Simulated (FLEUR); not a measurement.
# NdClO: parallel and opposed starts

Does NdClO prefer parallel or opposed moments?

Calculated with FLEUR MaX-R8.1; PBE with U = 6.7 eV, J = 0.7 eV on Nd f; all-electron FLAPW, Dirac cores, scalar-relativistic bands.

### Step 1. Starting point

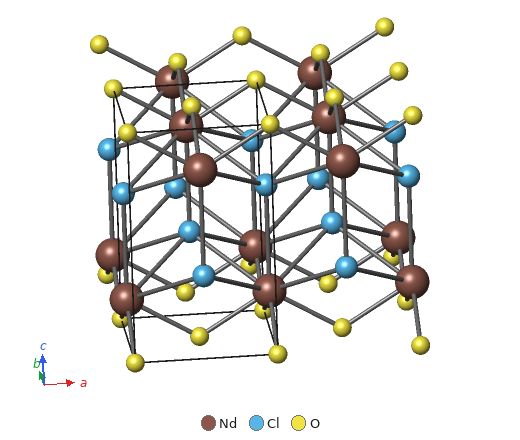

The starting structure, seen slightly off an axis (neodymium brown, chlorine blue, oxygen yellow). 2×2×1 cells are drawn. Some periodic images of atoms are drawn too.

Coordinates:

```cif
data_structure
_symmetry_space_group_name_H-M 'P4/nmm:1'
_symmetry_Int_Tables_number 129
_cell_length_a 4.0180
_cell_length_b 4.0180
_cell_length_c 6.7820
_cell_angle_alpha 90.000
_cell_angle_beta 90.000
_cell_angle_gamma 90.000
_cell_volume 109.49
loop_
_atom_site_label
_atom_site_type_symbol
_atom_site_symmetry_multiplicity
_atom_site_Wyckoff_symbol
_atom_site_fract_x
_atom_site_fract_y
_atom_site_fract_z
_atom_site_occupancy
Nd1 Nd 2 c 0.00000 0.50000 0.18000 1
Cl1 Cl 2 c 0.00000 0.50000 0.64000 1
O1 O 2 a 0.00000 0.00000 0.00000 1
```

### Step 2. Start 1: ferro ++

The parallel start is the test of whether parallel moments hold. The U counters the self-interaction that shrinks the moments of a localised shell.

The file n_mmp_mat seeds the f occupations with whole cubic orbitals by Hund's first rule, so that the U acts from the first pass. inpgen writes inp.xml from crystal.txt; cutoffs, mixing, functional, smearing and local orbitals are then set in the file. The k list default-1 (kpts.xml, not shown) is a Γ-centred 6×6×6 mesh; where the ranks do not divide the number of points, some are split in two of half the weight.

inp.xml reads:

```
<?xml version="1.0" encoding="UTF-8" standalone="no"?>
<fleurInput fleurInputVersion="0.39">
   <comment>
      NdClO
   </comment>
   <calculationSetup>
      <cutoffs Kmax="3.85" Gmax="11.6" GmaxXC="11.6" numbands="0"/>
      <scfLoop itmax="130" minDistance="0.0001" maxIterBroyd="15" imix="Anderson" alpha="0.05" precondParam="0.0" spinf="2.0" sdNocoIR="T"/>
      <coreElectrons ctail="T" frcor="F" kcrel="0" coretail_lmax="0"/>
      <xcFunctional name="pbe" relativisticCorrections="F"/>
      <magnetism jspins="2"/>
      <soc l_soc="F" theta="0.0" phi="0.0" spav="F"/>
      <expertModes spex="0" secvar="F"/>
      <geometryOptimization l_f="F" forcealpha="1.0" forcemix="BFGS" epsdisp="0.00001" epsforce="0.00001"/>
      <ldaU l_linMix="F" mixParam="0.05" spinf="1.0"/>
   </calculationSetup>
   <cell>
      <bzIntegration valenceElectrons="54.0" mode="hist" fermiSmearingEnergy="0.00293995">
         <kPointListSelection listName="default-1"/>
         <xi:include xmlns:xi="http://www.w3.org/2001/XInclude" href="kpts.xml"> </xi:include>
      </bzIntegration>
      <xi:include xmlns:xi="http://www.w3.org/2001/XInclude" href="sym.xml"> </xi:include>
      <bulkLattice scale="1.0">
         <bravaisMatrix>
            <row-1>    7.5929195686427988     0.0000000000000000     0.0000000000000000</row-1>
            <row-2>    0.0000000000000000     7.5929195686427988     0.0000000000000000</row-2>
            <row-3>    0.0000000000000000     0.0000000000000000    12.8161225770371985</row-3>
         </bravaisMatrix>
      </bulkLattice>
   </cell>
   <atomSpecies>
      <species name="Neodymium 3.001" element="Nd" atomicNumber="60">
         <mtSphere radius="2.77" gridPoints="915" logIncrement="0.014"/>
         <atomicCutoffs lmax="10" lnonsphr="8"/>
         <electronConfig flipSpins="F">
            <coreConfig>(1s1/2) (2s1/2) (2p1/2) (2p3/2) (3s1/2) (3p1/2) (3p3/2) (4s1/2) (3d3/2) (3d5/2) (4p1/2) (4p3/2) (4d3/2) (4d5/2)</coreConfig>
            <valenceConfig>(5s1/2) (5p1/2) (5p3/2) (6s1/2) (4f5/2) (4f7/2)</valenceConfig>
            <stateOccupation state="(4f5/2)" spinUp="1.2147857142857" spinDown="0.4995"/>
            <stateOccupation state="(4f7/2)" spinUp="2.2857142857143" spinDown="0.0"/>
         </electronConfig>
         <energyParameters s="6" p="6" d="5" f="4"/>
         <ldaU l="3" U="6.7" J="0.7" l_amf="F"/>
         <lo type="SCLO" l="0" n="5" eDeriv="0"/>
         <lo type="SCLO" l="1" n="5" eDeriv="0"/>
      </species>
      <species name="Chlorine (Cl)" element="Cl" atomicNumber="17">
         <mtSphere radius="2.8" gridPoints="925" logIncrement="0.013"/>
         <atomicCutoffs lmax="10" lnonsphr="8"/>
         <electronConfig flipSpins="F">
            <coreConfig>(1s1/2) (2s1/2) (2p1/2) (2p3/2)</coreConfig>
            <valenceConfig>(3s1/2) (3p1/2) (3p3/2)</valenceConfig>
            <stateOccupation state="(3p1/2)" spinUp="0.833333" spinDown="0.833333"/>
            <stateOccupation state="(3p3/2)" spinUp="1.666667" spinDown="1.666667"/>
         </electronConfig>
         <energyParameters s="3" p="3" d="3" f="4"/>
      </species>
      <species name="Oxygen (O)" element="O" atomicNumber="8">
         <mtSphere radius="1.56" gridPoints="517" logIncrement="0.021"/>
         <atomicCutoffs lmax="6" lnonsphr="4"/>
         <electronConfig flipSpins="F">
            <coreConfig>(1s1/2)</coreConfig>
            <valenceConfig>(2s1/2) (2p1/2) (2p3/2)</valenceConfig>
            <stateOccupation state="(2p1/2)" spinUp="0.666667" spinDown="0.666667"/>
            <stateOccupation state="(2p3/2)" spinUp="1.333333" spinDown="1.333333"/>
         </electronConfig>
         <energyParameters s="2" p="2" d="3" f="4"/>
      </species>
   </atomSpecies>
   <atomGroups>
      <atomGroup species="Neodymium 3.001">
         <relPos label="                   1">-1.000/4.000 1.000/4.000 .1800000000</relPos>
         <relPos label="                   2">1.000/4.000 -1.000/4.000 -.1800000000</relPos>
         <force calculate="T" relaxXYZ="TTT"/>
      </atomGroup>
      <atomGroup species="Chlorine (Cl)">
         <relPos label="                   3">-1.000/4.000 1.000/4.000 -9.000/25.000</relPos>
         <relPos label="                   4">1.000/4.000 -1.000/4.000 9.000/25.000</relPos>
         <force calculate="T" relaxXYZ="TTT"/>
      </atomGroup>
      <atomGroup species="Oxygen (O)">
         <relPos label="                   5">-1.000/4.000 -1.000/4.000 .0000000000</relPos>
         <relPos label="                   6">1.000/4.000 1.000/4.000 .0000000000</relPos>
         <force calculate="T" relaxXYZ="TTT"/>
      </atomGroup>
   </atomGroups>
   <output dos="F" band="F" slice="F">
      <bandDOS minEnergy="-.5*Htr" maxEnergy="0.5*Htr" sigma="0.015" storeEVData="T"/>
      <plotting iplot="0" polar="F">
         <plot TwoD="T" vec1="  1.0  0.0  0.0" vec2="  0.0  1.0  0.0" vec3="  0.0  0.0  1.0" zero="  0.0  0.0  0.0" file="plot"/>
      </plotting>
      <moessbauerParams electricFieldGradient="F" isomerShift="F" coreHyperfine="F" valenceHyperfine="F"/>
   </output>
</fleurInput>
```

crystal.txt reads:

```
NdClO
&input film=F cartesian=F /
4.01800000000  0.00000000000  0.00000000000
0.00000000000  4.01800000000  0.00000000000
0.00000000000  0.00000000000  6.78200000000
1.8897261246
1.0 1.0 1.0

6
60 0.00000000000  0.50000000000  0.18000000000 : 3.001
60 0.50000000000  0.00000000000  0.82000000000 : 3.001
17 0.00000000000  0.50000000000  0.64000000000
17 0.50000000000  0.00000000000  0.36000000000
8 0.00000000000  0.00000000000  0.00000000000
8 0.50000000000  0.50000000000  0.00000000000

&kpt div1=6 div2=6 div3=6 gamma=T /
```

Run with:

```console
$ OMP_NUM_THREADS=1 inpgen -f crystal.txt > inpgen.log  # inp.xml is then edited as shown
$ OMP_NUM_THREADS=1 mpirun -n 4 fleur_MPI > fleur.log
```

The program printed:

```text
Welcome to FLEUR        (www.flapw.de)
      MaX-Release 8.1          (www.max-centre.eu)

 ========== k-point set info ==========
 Selected k-point list: default-1
 k-point list type: mesh
 6 x 6 x 6
 Number of k points: 40

 ------------Calculation Setup---------------------------
 Number of MPI-tasks      :            4
 Number of PE/node        :            4
 Number of OMP-threads    :            1
 k-points in parallel     :            4
 pe's per k-point         :            1
 No of k-point loops      :           10
 Eigenvalue solver        :       lapack
 Number of basis functions:          766
 Approximate size of matrices (H+S) per k-point:         0.009 GB
 --------------------------------------------------------
 Iteration:     1   Distance:      37.62712456 me/bohr^3
 Iteration:     2   Distance:      34.28212271 me/bohr^3
 Iteration:     3   Distance:      23.08944642 me/bohr^3
 Iteration:     4   Distance:      19.30060480 me/bohr^3
 Iteration:     5   Distance:       6.59023023 me/bohr^3
 Iteration:     6   Distance:       5.86169472 me/bohr^3
 Iteration:     7   Distance:       1.26227046 me/bohr^3
 Iteration:     8   Distance:       0.91511338 me/bohr^3
 Iteration:     9   Distance:       0.24139253 me/bohr^3
 Iteration:    10   Distance:       0.05963481 me/bohr^3
 Iteration:    11   Distance:       0.06600765 me/bohr^3
 Iteration:    12   Distance:       0.01637038 me/bohr^3
 Iteration:    13   Distance:       0.02310409 me/bohr^3
 Iteration:    14   Distance:       0.01379477 me/bohr^3
 Iteration:    15   Distance:       0.00503498 me/bohr^3
 Iteration:    16   Distance:       0.00418205 me/bohr^3
 Iteration:    17   Distance:       0.00134868 me/bohr^3
 Iteration:    18   Distance:       0.00064113 me/bohr^3
 Iteration:    19   Distance:       0.00028038 me/bohr^3
 Iteration:    20   Distance:       0.00017618 me/bohr^3
 Iteration:    21   Distance:       0.00011103 me/bohr^3
 Iteration:    22   Distance:       0.00003435 me/bohr^3

 ********************************************************************
 Run finished successfully
 Stop message:
   all done
 ********************************************************************

--- out.xml (last complete iteration) ---
<iteration numberForCurrentRun="   22" overallNumber="   22">
         [... left out ...]
         <bandgap value="4.1928177501" units="eV"/>
         <sumValenceSingleParticleEnergies value="-5.3304375715" units="Htr"/>
         <FermiEnergy value="0.2531188158" units="Htr"/>
         <valenceDensity>
            <mtCharges spin="1">
               <mtCharge atomType="1" total="7.3993180" s="1.0424684" p="2.9268042" d="0.3665762" f="3.0430579"/>
               <mtCharge atomType="2" total="3.4855405" s="0.9592843" p="2.4932023" d="0.0243904" f="0.0060130"/>
               <mtCharge atomType="3" total="2.5187293" s="0.7752545" p="1.7395394" d="0.0033244" f="0.0005095"/>
            </mtCharges>
            <mtCharges spin="2">
               <mtCharge atomType="1" total="4.3993238" s="1.0391403" p="2.9148504" d="0.3328097" f="0.0920574"/>
               <mtCharge atomType="2" total="3.4932013" s="0.9595373" p="2.5027821" d="0.0230889" f="0.0055249"/>
               <mtCharge atomType="3" total="2.5414047" s="0.7771929" p="1.7607898" d="0.0029230" f="0.0004262"/>
            </mtCharges>
            <spinDependentCharge spin="1" total="30.0000000" interstitial="3.1928245" mtSpheres="26.8071755"/>
            <spinDependentCharge spin="2" total="24.0000000" interstitial="3.1321403" mtSpheres="20.8678597"/>
            <totalCharge value="54.0000000000"/>
         </valenceDensity>
         [... left out ...]
         <allElectronCharges>
            <spinDependentCharge spin="1" total="88.0000000" interstitial="3.1928851" mtSpheres="84.8071148"/>
            <spinDependentCharge spin="2" total="82.0000000" interstitial="3.1322063" mtSpheres="78.8677937"/>
            <totalCharge value="169.9999999722"/>
         </allElectronCharges>
         <magneticMomentsInMTSpheres units="muBohr">
            <globalMagMoment atomType="1" vec="0.00000   0.00000   3.00000"/>
            <localMagMoment atomType="1" vec="0.00000   0.00000   3.00000"/>
            <globalMagMoment atomType="2" vec="0.00000   0.00000  -0.00766"/>
            <localMagMoment atomType="2" vec="0.00000   0.00000  -0.00766"/>
            <globalMagMoment atomType="3" vec="0.00000   0.00000  -0.02268"/>
            <localMagMoment atomType="3" vec="0.00000   0.00000  -0.02268"/>
         </magneticMomentsInMTSpheres>
         <moessbauerParams unitsHFF="kG" unitsIS="e/bohr^3" unitsEFG="Htr/bohr^2">
         </moessbauerParams>
         <totalEnergy value="   -20334.1442610742" units="Htr">
            <sumOfEigenvalues value="   -12468.2143472202">
               <coreElectrons value="-12462.8839096487"/>
               <valenceElectrons value="-5.3304375715"/>
            </sumOfEigenvalues>
            <densityCoulombPotentialIntegral value="-33639.6265544286"/>
            <densityEffectivePotentialIntegral value="-34317.8774724796"/>
            <chargeDenXCDenIntegral value="-520.0029994201"/>
            <FockExchangeEnergyValence value="0.0000000000"/>
            <FockExchangeEnergyCore value="0.0000000000"/>
            <atomTypeDependentContributions atomType="1">
               <electronNucleiInteractionDifferentMTs value="23488.2069559786"/>
               <MadelungTerm value="-63.4475708072"/>
            </atomTypeDependentContributions>
            <atomTypeDependentContributions atomType="2">
               <electronNucleiInteractionDifferentMTs value="1103.0608528318"/>
               <MadelungTerm value="-6.8991067927"/>
            </atomTypeDependentContributions>
            <atomTypeDependentContributions atomType="3">
               <electronNucleiInteractionDifferentMTs value="175.8117383526"/>
               <MadelungTerm value="-7.2832104075"/>
            </atomTypeDependentContributions>
            <dftUCorrection value="-0.7183254712"/>
            <tkbTimesEntropy value="0.0000000000"/>
            <freeEnergy value="-20334.1442610742"/>
            <extrapolationTo0K value="-20334.1442610742"/>
         </totalEnergy>
         <ldaUDensityMatrix>
            <densityMatrixFor spin="1" atomType="1" uIndex="1" l="3" U="6.70000000" J="0.70000000">
               (+0.37845,+0.00000) (+0.00000,+0.00000) (+0.00000,+0.00000) (+0.00000,+0.00000) (-0.47310,+0.00000) (+0.00000,+0.00000) (+0.00000,+0.00000)
               (+0.00000,+0.00000) (+0.50590,+0.00000) (+0.00000,+0.00000) (+0.00000,+0.00000) (+0.00000,+0.00000) (+0.49552,+0.00000) (+0.00000,+0.00000)
               (+0.00000,+0.00000) (+0.00000,+0.00000) (+0.62925,+0.00000) (+0.00000,+0.00000) (+0.00000,+0.00000) (+0.00000,+0.00000) (-0.47310,+0.00000)
               (+0.00000,+0.00000) (+0.00000,+0.00000) (+0.00000,+0.00000) (+0.01586,+0.00000) (+0.00000,+0.00000) (+0.00000,+0.00000) (+0.00000,+0.00000)
               (-0.47310,+0.00000) (+0.00000,+0.00000) (+0.00000,+0.00000) (+0.00000,+0.00000) (+0.62925,+0.00000) (+0.00000,+0.00000) (+0.00000,+0.00000)
               (+0.00000,+0.00000) (+0.49552,+0.00000) (+0.00000,+0.00000) (+0.00000,+0.00000) (+0.00000,+0.00000) (+0.50590,+0.00000) (+0.00000,+0.00000)
               (+0.00000,+0.00000) (+0.00000,+0.00000) (-0.47310,+0.00000) (+0.00000,+0.00000) (+0.00000,+0.00000) (+0.00000,+0.00000) (+0.37845,+0.00000)
            </densityMatrixFor>
            <densityMatrixFor spin="2" atomType="1" uIndex="1" l="3" U="6.70000000" J="0.70000000">
               (+0.01403,+0.00000) (+0.00000,+0.00000) (+0.00000,+0.00000) (+0.00000,+0.00000) (+0.00148,+0.00000) (+0.00000,+0.00000) (+0.00000,+0.00000)
               (+0.00000,+0.00000) (+0.01777,+0.00000) (+0.00000,+0.00000) (+0.00000,+0.00000) (+0.00000,+0.00000) (+0.00657,+0.00000) (+0.00000,+0.00000)
               (+0.00000,+0.00000) (+0.00000,+0.00000) (+0.00686,+0.00000) (+0.00000,+0.00000) (+0.00000,+0.00000) (+0.00000,+0.00000) (+0.00148,+0.00000)
               (+0.00000,+0.00000) (+0.00000,+0.00000) (+0.00000,+0.00000) (+0.01474,+0.00000) (+0.00000,+0.00000) (+0.00000,+0.00000) (+0.00000,+0.00000)
               (+0.00148,+0.00000) (+0.00000,+0.00000) (+0.00000,+0.00000) (+0.00000,+0.00000) (+0.00686,+0.00000) (+0.00000,+0.00000) (+0.00000,+0.00000)
               (+0.00000,+0.00000) (+0.00657,+0.00000) (+0.00000,+0.00000) (+0.00000,+0.00000) (+0.00000,+0.00000) (+0.01777,+0.00000) (+0.00000,+0.00000)
               (+0.00000,+0.00000) (+0.00000,+0.00000) (+0.00148,+0.00000) (+0.00000,+0.00000) (+0.00000,+0.00000) (+0.00000,+0.00000) (+0.01403,+0.00000)
            </densityMatrixFor>
         </ldaUDensityMatrix>
         <ldaUDensityMatrixConvergence>
            <distance spin="1" distance="0.000001"/>
            <distance spin="2" distance="0.000000"/>
         </ldaUDensityMatrixConvergence>
         <densityConvergence units="me/bohr^3">
            <chargeDensity spin="1" distance="0.0000178621"/>
            <chargeDensity spin="2" distance="0.0000202715"/>
            <overallChargeDensity distance="0.0000343462"/>
            <spinDensity distance="0.0000167426"/>
         </densityConvergence>
      </iteration>
```

It took 66 s on 4 MPI ranks of AMD EPYC 9R45, shared host; peak memory 0.42 GiB.

Spin moment in the muffin-tin sphere by atom:

```csv
atom,spin moment in the muffin-tin sphere (μB)
Nd1,3.00
Nd2,3.00
Cl3,-0.01
Cl4,-0.01
O5,-0.02
O6,-0.02
```

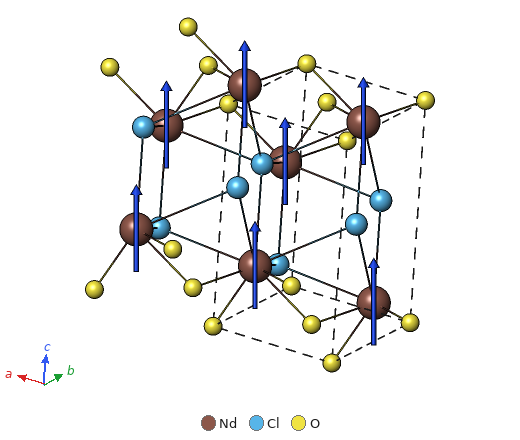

Spin moment in the muffin-tin sphere as arrows, the longest 3 μB. Up and down stand for the sign. Arrows give size and sign along the axis of quantisation, drawn up and down the page. 2×1×1 cells are drawn. Some periodic images of atoms are drawn too.

Read from the output:

```
free energy                                                       : -553320.2535 eV
program's band gap on this mesh (in a metal only a level spacing) : 4.193 eV
magnetization                                                     : 6 μB
final state                                                       : ferromagnetic
```

After 22 cycles the largest moment stands at 3 μB.

(Part 1 of 3 ends here.)

[Logs and program files are shortened in this print: banners, set-up blocks, solver, clock and traceback lines can be left out without a mark of their own.]

[Logs are printed without paths, hosts, clocks, repeated set-up lines and the standing remarks that a program may print on its own settings, such as how far it seeks lower states.]

[Hosts, paths, dates, database ids (printed as entryN), source tags and the programs' standing remarks are cut or masked in the printed files.]

[Where a cell is said to come from a database of computed structures, the database is the Materials Project.]
